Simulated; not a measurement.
# Electron–phonon coupling in Sc

Sc, cubic, space group Fm3̄m (No. 225); a = 4.554 Å. Computed with PBEsol: phonons by linear response on 4 × 4 × 4 wavevectors and couplings interpolated to a 20 × 20 × 20 mesh, at the computed lattice constants.

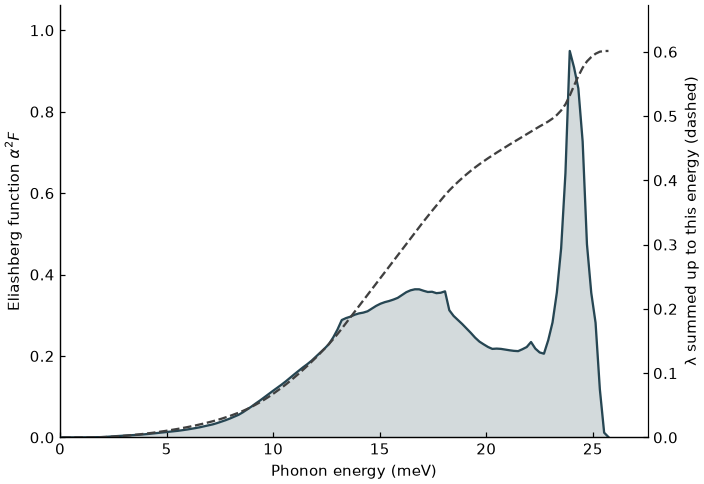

α²F counts the phonons at each energy, weighted by how strongly they scatter electrons at the Fermi level; λ is twice the integral of α²F(ω)/ω. The dashed line ends at λ = 0.60. Half of it comes from phonons under 16.2 meV, although α²F peaks at 23.9 meV: each phonon counts with one over its energy. The logarithmic mean of the phonon energies, weighted by the coupling, is 15.4 meV. The density of states at the Fermi level is 0.95 per eV, spin and cell. Halving the mesh of the coupling within this run changes λ by 6 %, so it is settled no better than that.

This is not the usual form of Sc, which has the space group P6₃/mmc.

The run (DFPT phonons and electron-phonon coupling, PBEsol, Sc, 1 atom, k-mesh 12×12×12, cutoff 420 eV, q-mesh 4×4×4, dense mesh 20×20×20) took 2.1 min on 4 threads of Arm Neoverse V1, shared host.
